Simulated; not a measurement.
**BH2+ (singlet): correlated methods under varied settings at distance B1–H2 = 0.961 Å**

What do other methods and options give for BH2+ (singlet) at this geometry, and how long do they take?

The runs use an electronic-structure code, Gaussian basis; the settings change from run to run.

18 further runs of the same task are left out: 11 that didn't finish, 7 set aside as unsound or not needed.

### 1 The system

The geometry derives from a PBE0/def2-TZVP stationary point (not a proven minimum). One bond is set to the value named and the two fragments are kept rigid.

3 atoms, charge 1, spin multiplicity 1.

Atoms are counted from 1 here; the program's logs count them from 0.

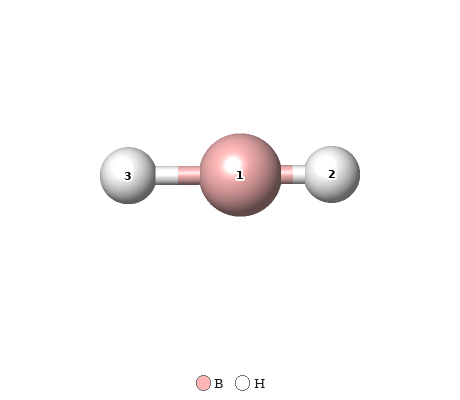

The geometry (boron pink, hydrogen white); atoms are numbered from 1 in the order of the file.

### 2 CCSD(T) on RHF/pcseg-2

in.yaml reads:

```yaml
crystal:
  periodic: [false, false, false]
  atoms:
    - {symbol: B, position_ang: [0.000000, 0.000000, -0.072727]}
    - {symbol: H, position_ang: [0.000000, 0.000000, -1.033727]}
    - {symbol: H, position_ang: [0.000000, 0.000000, 1.106454]}
basis:
  gaussian: {orbitals: pcseg-2, fitting: {mean_field: def2-universal-jkfit}}
total_charge: 1
magnetization: {spin_polarized: false}
correlation: {method: ccsd_t, electrons: all}
```

Launch:

```bash
$ dft run in.yaml --threads 1 --pin off --events-out ev --progress --plain --max-ram 2393MiB
```

The log of the run:

```text
Functional definition: HF
  name "HF"
  cite "Fock, Z. Phys. 61, 126 (1930) doi:10.1007/BF01340294"
  parent pbe
  exchange = exact_x
  correlation = 0
111 factors; integrals over basis functions are off by at most 1.1e0 eV
mean field evaluation 1: about -692.1191 eV, gradient 8.7e0 eV
mean field evaluation 2: about -692.3991 eV, gradient 2.0e0 eV
mean field evaluation 4: about -692.4179 eV, gradient 1.3e-1 eV
mean field evaluation 8: about -692.1191 eV, gradient 8.7e0 eV
mean field -692.41796079 eV, -25.4458907211 hartree, gradient 6.8e-7 eV, S^2 0.000000; 0 other end points of the search recorded, 0 dependent functions left out
reference -692.41796079 eV, -25.4458907211 hartree; 3, 3 occupied and 55, 55 virtual orbitals, 111 factors
second order -1.97724561 eV of doubles, -0.00000000 eV of singles
cycle   1  -2.30945095 eV  change   -3.3e-1 eV  update   3.6e-2
cycle   2  -2.43426352 eV  change   -1.2e-1 eV  update   1.2e-2
cycle   3  -2.43488559 eV  change   -6.2e-4 eV  update   2.1e-3
cycle   4  -2.43495637 eV  change   -7.1e-5 eV  update   5.2e-4
cycle   5  -2.43485739 eV  change    9.9e-5 eV  update   1.8e-4
cycle   6  -2.43488243 eV  change   -2.5e-5 eV  update   4.1e-5
cycle   7  -2.43489689 eV  change   -1.4e-5 eV  update   8.1e-6
cycle   8  -2.43489438 eV  change    2.5e-6 eV  update   1.9e-6
perturbative correction -0.02448887 eV, -0.0008999495 hartree
Total energy: -694.87734403 eV, -25.5362713885 hartree
```

It took 0.21 s on 1 thread of Arm Neoverse V2, shared host.

From the report: correlation -2.4594 eV; T1 0.004; largest double amplitude 0.05.

### 3 BCCD on UHF/cc-pVTZ

in.yaml reads:

```yaml
crystal:
  periodic: [false, false, false]
  atoms:
    - {symbol: B, position_ang: [0.000000, 0.000000, -0.072727]}
    - {symbol: H, position_ang: [0.000000, 0.000000, -1.033727]}
    - {symbol: H, position_ang: [0.000000, 0.000000, 1.106454]}
basis:
  gaussian: {orbitals: cc-pVTZ, fitting: {mean_field: def2-universal-jkfit}}
total_charge: 1
magnetization: {spin_polarized: true, initial_magnetization: 0}
correlation: {method: bccd, electrons: valence}
```

Launched as before.

The log of the run:

```text
Functional definition: HF
  name "HF"
  cite "Fock, Z. Phys. 61, 126 (1930) doi:10.1007/BF01340294"
  parent pbe
  exchange = exact_x
  correlation = 0
111 factors; integrals over basis functions are off by at most 9.6e-1 eV
mean field evaluation 1: about -692.1394 eV, gradient 6.1e0 eV
mean field evaluation 2: about -692.4204 eV, gradient 1.5e0 eV
mean field evaluation 4: about -692.4397 eV, gradient 5.1e-5 eV
mean field evaluation 8: about -692.4396 eV, gradient 8.6e-2 eV
mean field -692.43968490 eV, -25.4466890674 hartree, gradient 5.9e-7 eV, S^2 0.000000; 0 other end points of the search recorded, 0 dependent functions left out
1 core orbitals not correlated: weight in the atoms' cores, before any rotation towards them, 1.000 or more for the frozen orbitals, at most 0.000 for the correlated occupied ones
reference -692.43968490 eV, -25.4466890674 hartree; 2, 2 occupied and 55, 55 virtual orbitals, 111 factors
second order -1.84643875 eV of doubles, -0.00000000 eV of singles
cycle   1  -2.17830059 eV  change   -3.3e-1 eV  update   3.6e-2
cycle   2  -2.30200226 eV  change   -1.2e-1 eV  update   1.3e-2
cycle   3  -2.30356815 eV  change   -1.6e-3 eV  update   2.2e-3
cycle   4  -2.30358781 eV  change   -2.0e-5 eV  update   5.2e-4
cycle   5  -2.30348091 eV  change    1.1e-4 eV  update   1.8e-4
cycle   6  -2.30350688 eV  change   -2.6e-5 eV  update   4.4e-5
cycle   7  -2.30352101 eV  change   -1.4e-5 eV  update   8.5e-6
cycle   8  -2.30351923 eV  change    1.8e-6 eV  update   2.1e-6
Total energy: -694.74320412 eV, -25.5313418376 hartree
```

Run time: 0.48 s. Hardware: 1 thread of Arm Neoverse V2, shared host.

From the report: ⟨S²⟩ of the determinant 0.000 (pure singlet: 0.00); correlation -2.3035 eV; largest double amplitude 0.05.

### 4 CCSD on UHF/6-31G

in.yaml: that of step 3 with these lines changed.

```diff
@@ -7,5 +7,6 @@
 basis:
-  gaussian: {orbitals: cc-pVTZ, fitting: {mean_field: def2-universal-jkfit}}
+  gaussian: {orbitals: 6-31G}
 total_charge: 1
 magnetization: {spin_polarized: true, initial_magnetization: 0}
-correlation: {method: bccd, electrons: valence}
+correlation: {method: ccsd, electrons: outside_noble_gas}
+scf: {omitted_lower_state_checks: [cluster_reference]}
```

Launched as before.

The log of the run:

```text
Functional definition: HF
  name "HF"
  cite "Fock, Z. Phys. 61, 126 (1930) doi:10.1007/BF01340294"
  parent pbe
  exchange = exact_x
  correlation = 0
these checks for a lower state are left out or cut short: cluster_reference
190 factors; integrals over basis functions are off by at most 2.1e-4 eV
mean field evaluation 1: about -691.6880 eV, gradient 5.4e0 eV
mean field evaluation 2: about -691.6851 eV, gradient 5.4e0 eV
mean field evaluation 4: about -691.9345 eV, gradient 9.7e-2 eV
mean field evaluation 8: about -691.9345 eV, gradient 4.9e-6 eV
mean field -691.93452100 eV, -25.4281246367 hartree, gradient 4.9e-6 eV, S^2 0.000000; 0 other end points of the search recorded, 0 dependent functions left out
1 core orbitals not correlated: weight in the atoms' cores, before any rotation towards them, 1.000 or more for the frozen orbitals, at most 0.000 for the correlated occupied ones
reference -691.93452100 eV, -25.4281246367 hartree; 2, 2 occupied and 10, 10 virtual orbitals, 190 factors
second order -0.86942912 eV of doubles, -0.00000000 eV of singles
cycle   1  -1.09228411 eV  change   -2.2e-1 eV  update   3.3e-2
cycle   2  -1.18650794 eV  change   -9.4e-2 eV  update   1.2e-2
cycle   3  -1.19017907 eV  change   -3.7e-3 eV  update   3.2e-3
cycle   4  -1.19088969 eV  change   -7.1e-4 eV  update   5.1e-4
cycle   5  -1.19078000 eV  change    1.1e-4 eV  update   7.3e-5
cycle   6  -1.19076737 eV  change    1.3e-5 eV  update   1.6e-5
cycle   7  -1.19077126 eV  change   -3.9e-6 eV  update   2.5e-6
Total energy: -693.12529226 eV, -25.4718846733 hartree
Checks for a lower state left out: cluster_reference
```

Run time: 0.15 s. Hardware: 1 thread of Arm Neoverse V2, shared host.

From the report: ⟨S²⟩ of the determinant 0.000 (pure singlet: 0.00); correlation -1.1908 eV; T1 0.005; largest double amplitude 0.06.

### 5 CISD/STO-3G

in.yaml reads:

```yaml
crystal:
  periodic: [false, false, false]
  atoms:
    - {symbol: B, position_ang: [0.000000, 0.000000, -0.072727]}
    - {symbol: H, position_ang: [0.000000, 0.000000, -1.033727]}
    - {symbol: H, position_ang: [0.000000, 0.000000, 1.106454]}
basis:
  gaussian: {orbitals: STO-3G}
total_charge: 1
correlation: {active_space: {ras: {orbitals: [3, 0, 4], electrons: 6, max_holes: 2, max_particles: 2}, fixed_orbitals: true}}
accuracy: high
```

Same command.

The log of the run:

```text
Functional definition: HF
  name "HF"
  cite "Fock, Z. Phys. 61, 126 (1930) doi:10.1007/BF01340294"
  parent pbe
  exchange = exact_x
  correlation = 0
92 factors; integrals over basis functions are off by at most 5.0e-9 eV
mean field evaluation 1: about -683.4552 eV, gradient 9.8e0 eV
mean field evaluation 2: about -683.4452 eV, gradient 9.8e0 eV
mean field evaluation 4: about -683.7848 eV, gradient 1.5e-1 eV
mean field evaluation 8: about -683.7847 eV, gradient 7.8e-5 eV
mean field -683.78474746 eV, -25.1286259833 hartree, gradient 9.3e-8 eV, S^2 0.000000; 0 other end points of the search recorded, 0 dependent functions left out
reference -683.78474746 eV, -25.1286259833 hartree; 3, 3 occupied and 4, 4 virtual orbitals, 92 factors
state -684.73794938 eV, -25.1636555076 hartree
Total energy: -684.73794938 eV, -25.1636555076 hartree
```

It took 0.06 s on 1 thread of Arm Neoverse V2, shared host.

From the report: 73 determinants.

### 6 CCSD/def2-TZVP

in.yaml reads:

```yaml
crystal:
  periodic: [false, false, false]
  atoms:
    - {symbol: B, position_ang: [0.000000, 0.000000, -0.072727]}
    - {symbol: H, position_ang: [0.000000, 0.000000, -1.033727]}
    - {symbol: H, position_ang: [0.000000, 0.000000, 1.106454]}
basis:
  gaussian: {orbitals: def2-TZVP}
total_charge: 1
magnetization: {spin_polarized: false}
hamiltonian: {xc: {name: B3LYP}}
correlation: {method: ccsd, electrons: outside_noble_gas}
output: {forces: true}
```

The command is unchanged.

The log of the run:

```text
Functional definition: B3LYP
  name "B3LYP"
  cite "Stephens, Devlin, Chabalowski & Frisch, J. Phys. Chem. 98, 11623 (1994) doi:10.1021/j100096a001"
  cite "Becke, Phys. Rev. A 38, 3098 (1988) doi:10.1103/PhysRevA.38.3098"
  cite "Lee, Yang & Parr, Phys. Rev. B 37, 785 (1988) doi:10.1103/PhysRevB.37.785"
  cite "Vosko, Wilk & Nusair, Can. J. Phys. 58, 1200 (1980) doi:10.1139/p80-159"
  parameter a0 = 0.2
  parameter ax = 0.72
  parameter ac = 0.81
  exchange = (1 - a0 - ax)*slater_x + ax*b88_x + a0*exact_x
  correlation = (1 - ac)*vwn_rpa_c + ac*lyp_c
292 factors; integrals over basis functions are off by at most 1.2e-3 eV
mean field evaluation 1: about -696.1847 eV, gradient 1.4e1 eV
mean field evaluation 2: about -696.1826 eV, gradient 1.4e1 eV
mean field evaluation 4: about -696.7906 eV, gradient 4.4e-1 eV
mean field evaluation 8: about -696.7911 eV, gradient 6.9e-5 eV
mean field -696.79106226 eV, -25.6065992361 hartree, gradient 6.4e-7 eV, S^2 0.000000; 0 other end points of the search recorded, 0 dependent functions left out
1 core orbitals not correlated: weight in the atoms' cores, before any rotation towards them, 1.000 or more for the frozen orbitals, at most 0.000 for the correlated occupied ones
reference -692.34901642 eV, -25.4433570622 hartree; 2, 2 occupied and 40, 40 virtual orbitals, 292 factors
second order -1.74895163 eV of doubles, -0.05214728 eV of singles
cycle   1  -2.12757981 eV  change   -3.3e-1 eV  update   3.6e-2
cycle   2  -2.25166389 eV  change   -1.2e-1 eV  update   1.2e-2
cycle   3  -2.25229417 eV  change   -6.3e-4 eV  update   2.0e-3
cycle   4  -2.25241492 eV  change   -1.2e-4 eV  update   5.3e-4
cycle   5  -2.25232154 eV  change    9.3e-5 eV  update   1.9e-4
cycle   6  -2.25233300 eV  change   -1.1e-5 eV  update   4.5e-5
cycle   7  -2.25234779 eV  change   -1.5e-5 eV  update   9.1e-6
cycle   8  -2.25234604 eV  change    1.7e-6 eV  update   2.0e-6
the calculation of the forces begins
mean field evaluation 16: about -692.3494 eV, gradient 9.1e0 eV
Total energy: -694.60136246 eV, -25.5261292525 hartree
Atom 0 at     0.000000     0.000000    -0.072727 Å, force     0.000000    -0.000000    10.514398 eV/Å
Atom 1 at     0.000000     0.000000    -1.033727 Å, force    -0.000000     0.000000   -10.359821 eV/Å
Atom 2 at     0.000000     0.000000     1.106454 Å, force    -0.000000    -0.000000    -0.154577 eV/Å
Dipole moment:    -0.000000    -0.000000     0.008444 e Å
```

It took 0.82 s on 1 thread of Arm Neoverse V2, shared host.

From the report: correlation -2.2523 eV; T1 0.010; largest double amplitude 0.05. The orbitals are Kohn-Sham ones, so correlation energy and T1 don't compare with those on Hartree-Fock orbitals.

### 7 CCSD(T) on UHF/aug-cc-pVDZ

in.yaml reads:

```yaml
crystal:
  periodic: [false, false, false]
  atoms:
    - {symbol: B, position_ang: [0.000000, 0.000000, -0.072727]}
    - {symbol: H, position_ang: [0.000000, 0.000000, -1.033727]}
    - {symbol: H, position_ang: [0.000000, 0.000000, 1.106454]}
basis:
  gaussian: {orbitals: aug-cc-pVDZ, point_charges: [{charge: 1.00, position_ang: [4.802, -0.405, -0.552]}]}
total_charge: 1
magnetization: {spin_polarized: true, initial_magnetization: 0}
correlation: {method: ccsd_t, electrons: outside_noble_gas, diis_vectors: 1}
scf: {lower_state_search: full}
```

Same command.

The log of the run:

```text
Functional definition: HF
  name "HF"
  cite "Fock, Z. Phys. 61, 126 (1930) doi:10.1007/BF01340294"
  parent pbe
  exchange = exact_x
  correlation = 0
396 factors; integrals over basis functions are off by at most 1.3e-3 eV
mean field evaluation 1: about -688.9520 eV, gradient 5.6e0 eV
mean field evaluation 2: about -688.9508 eV, gradient 5.6e0 eV
mean field evaluation 4: about -689.2215 eV, gradient 7.4e-2 eV
mean field evaluation 8: about -689.2216 eV, gradient 1.5e-6 eV
mean field -689.22157307 eV, -25.3284256392 hartree, gradient 1.5e-6 eV, S^2 0.000000; 0 other end points of the search recorded, 0 dependent functions left out
1 core orbitals not correlated: weight in the atoms' cores, before any rotation towards them, 1.000 or more for the frozen orbitals, at most 0.000 for the correlated occupied ones
reference -689.22157307 eV, -25.3284256392 hartree; 2, 2 occupied and 38, 38 virtual orbitals, 396 factors
second order -1.51380214 eV of doubles, -0.00000000 eV of singles
cycle   1  -1.85378902 eV  change   -3.4e-1 eV  update   3.8e-2
cycle   2  -1.98505969 eV  change   -1.3e-1 eV  update   1.3e-2
cycle   3  -1.98789337 eV  change   -2.8e-3 eV  update   2.3e-3
cycle   4  -1.98770083 eV  change    1.9e-4 eV  update   9.1e-4
cycle   5  -1.98723171 eV  change    4.7e-4 eV  update   2.6e-4
cycle   6  -1.98698348 eV  change    2.5e-4 eV  update   1.0e-4
cycle   7  -1.98693368 eV  change    5.0e-5 eV  update   2.7e-5
cycle   8  -1.98691116 eV  change    2.3e-5 eV  update   1.1e-5
cycle   9  -1.98690545 eV  change    5.7e-6 eV  update   4.6e-6
cycle  10  -1.98690378 eV  change    1.7e-6 eV  update   2.2e-6
perturbative correction -0.01587876 eV, -0.0005835338 hartree
Total energy: -691.22435562 eV, -25.4020265404 hartree
```

Wall time 0.33 s (1 thread of Arm Neoverse V2, shared host).

From the report: ⟨S²⟩ of the determinant 0.000 (pure singlet: 0.00); correlation -2.0028 eV; T1 0.005; largest double amplitude 0.05.

### 8 CCSDT on UHF/def2-TZVP

in.yaml reads:

```yaml
crystal:
  periodic: [false, false, false]
  atoms:
    - {symbol: B, position_ang: [0.000000, 0.000000, -0.072727]}
    - {symbol: H, position_ang: [0.000000, 0.000000, -1.033727]}
    - {symbol: H, position_ang: [0.000000, 0.000000, 1.106454]}
basis:
  gaussian: {orbitals: def2-TZVP}
total_charge: 1
magnetization: {spin_polarized: true, initial_magnetization: 0}
correlation: {method: ccsdt, electrons: outside_noble_gas}
scf: {lower_state_search: light}
```

Launched as before.

The log of the run:

```text
Functional definition: HF
  name "HF"
  cite "Fock, Z. Phys. 61, 126 (1930) doi:10.1007/BF01340294"
  parent pbe
  exchange = exact_x
  correlation = 0
537 factors; integrals over basis functions are off by at most 2.0e-7 eV
mean field evaluation 1: about -692.1347 eV, gradient 5.9e0 eV
mean field evaluation 2: about -692.1343 eV, gradient 5.9e0 eV
mean field evaluation 4: about -692.4317 eV, gradient 8.5e-2 eV
mean field evaluation 8: about -692.4317 eV, gradient 8.2e-7 eV
mean field -692.43174286 eV, -25.4463972030 hartree, gradient 8.0e-7 eV, S^2 0.000000; 0 other end points of the search recorded, 0 dependent functions left out
1 core orbitals not correlated: weight in the atoms' cores, before any rotation towards them, 1.000 or more for the frozen orbitals, at most 0.000 for the correlated occupied ones
reference -692.43174286 eV, -25.4463972030 hartree; 2, 2 occupied and 40, 40 virtual orbitals, 537 factors
second order -1.72436363 eV of doubles, -0.00000000 eV of singles
cycle   1  -2.05892837 eV  change   -3.3e-1 eV  update   3.9e-2
cycle   2  -2.21289688 eV  change   -1.5e-1 eV  update   1.5e-2
cycle   3  -2.21537618 eV  change   -2.5e-3 eV  update   3.2e-3
cycle   4  -2.21697062 eV  change   -1.6e-3 eV  update   1.2e-3
cycle   5  -2.21689500 eV  change    7.6e-5 eV  update   3.9e-4
cycle   6  -2.21693409 eV  change   -3.9e-5 eV  update   8.1e-5
cycle   7  -2.21697670 eV  change   -4.3e-5 eV  update   1.9e-5
cycle   8  -2.21697248 eV  change    4.2e-6 eV  update   5.0e-6
cycle   9  -2.21697054 eV  change    1.9e-6 eV  update   1.1e-6
cycle  10  -2.21697074 eV  change   -2.0e-7 eV  update   3.2e-7
Total energy: -694.64871360 eV, -25.5278693751 hartree
```

It took 1.8 s on 1 thread of Arm Neoverse V2, shared host.

From the report: ⟨S²⟩ of the determinant 0.000 (pure singlet: 0.00); correlation -2.2170 eV; T1 0.005; largest double amplitude 0.05.

### 9 BCCD on UHF/def2-mTZVP

in.yaml: that of step 8 with these lines changed.

```diff
@@ -7,6 +7,5 @@
 basis:
-  gaussian: {orbitals: def2-TZVP}
+  gaussian: {orbitals: def2-mTZVP}
 total_charge: 1
 magnetization: {spin_polarized: true, initial_magnetization: 0}
-correlation: {method: ccsdt, electrons: outside_noble_gas}
-scf: {lower_state_search: light}
+correlation: {method: bccd, electrons: all}
```

The command is unchanged.

The log of the run:

```text
Functional definition: HF
  name "HF"
  cite "Fock, Z. Phys. 61, 126 (1930) doi:10.1007/BF01340294"
  parent pbe
  exchange = exact_x
  correlation = 0
247 factors; integrals over basis functions are off by at most 9.6e-4 eV
mean field evaluation 1: about -692.0591 eV, gradient 5.8e0 eV
mean field evaluation 2: about -692.0528 eV, gradient 5.8e0 eV
mean field evaluation 4: about -692.3500 eV, gradient 8.4e-2 eV
mean field evaluation 8: about -692.3501 eV, gradient 2.8e-6 eV
mean field -692.35007789 eV, -25.4433960708 hartree, gradient 2.8e-6 eV, S^2 0.000000; 0 other end points of the search recorded, 0 dependent functions left out
reference -692.35007789 eV, -25.4433960708 hartree; 3, 3 occupied and 22, 22 virtual orbitals, 247 factors
second order -1.71399014 eV of doubles, -0.00000000 eV of singles
cycle   1  -2.01805787 eV  change   -3.0e-1 eV  update   3.4e-2
cycle   2  -2.12435330 eV  change   -1.1e-1 eV  update   1.2e-2
cycle   3  -2.12392274 eV  change    4.3e-4 eV  update   2.6e-3
cycle   4  -2.12475770 eV  change   -8.3e-4 eV  update   6.7e-4
cycle   5  -2.12473064 eV  change    2.7e-5 eV  update   1.2e-4
cycle   6  -2.12471221 eV  change    1.8e-5 eV  update   2.2e-5
cycle   7  -2.12472006 eV  change   -7.8e-6 eV  update   4.5e-6
cycle   8  -2.12472049 eV  change   -4.2e-7 eV  update   9.9e-7
Total energy: -694.47479838 eV, -25.5214781085 hartree
```

Wall time 0.27 s (1 thread of Arm Neoverse V2, shared host).

From the report: ⟨S²⟩ of the determinant 0.000 (pure singlet: 0.00); correlation -2.1247 eV; largest double amplitude 0.05.

### 10 CCSDT(Q)/def2-TZVP

in.yaml: that of step 9 with these lines changed.

```diff
@@ -7,5 +7,6 @@
 basis:
-  gaussian: {orbitals: def2-mTZVP}
+  gaussian: {orbitals: def2-TZVP}
 total_charge: 1
 magnetization: {spin_polarized: true, initial_magnetization: 0}
-correlation: {method: bccd, electrons: all}
+hamiltonian: {xc: {name: PBE}}
+correlation: {method: ccsdt_q, electrons: outside_noble_gas}
```

The command is unchanged.

The log of the run:

```text
Functional definition: PBE
  name "PBE"
  cite "Perdew, Burke & Ernzerhof, Phys. Rev. Lett. 77, 3865 (1996) doi:10.1103/PhysRevLett.77.3865"
  parent pbe
  parameter kappa = 0.804
  parameter beta = 0.06672455060314922
  exchange = pbe_x(kappa = kappa, mu = beta*pi^2/3)
  correlation = pbe_c(beta = beta)
537 factors; integrals over basis functions are off by at most 2.0e-7 eV
mean field evaluation 1: about -693.9969 eV, gradient 1.2e1 eV
mean field evaluation 2: about -693.9943 eV, gradient 1.2e1 eV
mean field evaluation 4: about -694.9612 eV, gradient 6.9e-1 eV
mean field evaluation 8: about -694.9640 eV, gradient 6.1e-4 eV
mean field -694.96399093 eV, -25.5394556031 hartree, gradient 1.2e-6 eV, S^2 0.000000; 0 other end points of the search recorded, 0 dependent functions left out
1 core orbitals not correlated: weight in the atoms' cores, before any rotation towards them, 1.000 or more for the frozen orbitals, at most 0.000 for the correlated occupied ones
reference -692.31240514 eV, -25.4420116228 hartree; 2, 2 occupied and 40, 40 virtual orbitals, 537 factors
second order -1.75641012 eV of doubles, -0.07151952 eV of singles
cycle   1  -2.15365458 eV  change   -3.3e-1 eV  update   3.8e-2
cycle   2  -2.30295767 eV  change   -1.5e-1 eV  update   1.4e-2
cycle   3  -2.30358246 eV  change   -6.2e-4 eV  update   2.8e-3
cycle   4  -2.30547467 eV  change   -1.9e-3 eV  update   1.2e-3
cycle   5  -2.30555305 eV  change   -7.8e-5 eV  update   3.9e-4
cycle   6  -2.30553230 eV  change    2.1e-5 eV  update   8.7e-5
cycle   7  -2.30557910 eV  change   -4.7e-5 eV  update   2.2e-5
cycle   8  -2.30557719 eV  change    1.9e-6 eV  update   4.9e-6
cycle   9  -2.30557484 eV  change    2.3e-6 eV  update   1.2e-6
cycle  10  -2.30557493 eV  change   -9.2e-8 eV  update   3.2e-7
perturbative correction -0.00035914 eV, -0.0000131982 hartree
Total energy: -694.61833921 eV, -25.5267531368 hartree
```

Wall time 4.9 s (1 thread of Arm Neoverse V2, shared host).

From the report: ⟨S²⟩ of the determinant 0.000 (pure singlet: 0.00); correlation -2.3059 eV; T1 0.014; largest double amplitude 0.05. The orbitals are Kohn-Sham ones, so correlation energy and T1 don't compare with those on Hartree-Fock orbitals.

### 11 The runs in one table

| level | correlated | functions | energy (eV) | time |
| --- | --- | --- | --- | --- |
| CCSD(T) on RHF/pcseg-2 | all | 58 | -694.8773 | 0.21 s |
| BCCD on UHF/cc-pVTZ | valence | 58 | -694.7432 | 0.48 s |
| CCSD on UHF/6-31G | outside noble gas | 13 | -693.1253 | 0.15 s |
| CISD/STO-3G | all | 7 | -684.7379 | 0.06 s |
| CCSD/def2-TZVP (on B3LYP orbitals) | outside noble gas | 43 | -694.6014 | 0.82 s |
| CCSD(T) on UHF/aug-cc-pVDZ (beside a point charge) | outside noble gas | 41 | -691.2244 | 0.33 s |
| CCSDT on UHF/def2-TZVP | outside noble gas | 43 | -694.6487 | 1.8 s |
| BCCD on UHF/def2-mTZVP | all | 25 | -694.4748 | 0.27 s |
| CCSDT(Q)/def2-TZVP (on PBE orbitals) | outside noble gas | 43 | -694.6183 | 4.9 s |

### 12 Summary of results

| quantity | value |
| --- | --- |
| runs | 9 |
| quickest | CISD/STO-3G, 0.06 s |
| slowest | CCSDT(Q)/def2-TZVP (on PBE orbitals), 4.9 s |

**Reading.** Total energies in different bases, with other cores or another treatment of relativity can't be set against each other. CCSDT(Q)/def2-TZVP (on PBE orbitals) took 81 times as long as CISD/STO-3G; the jobs differ in more than the method.
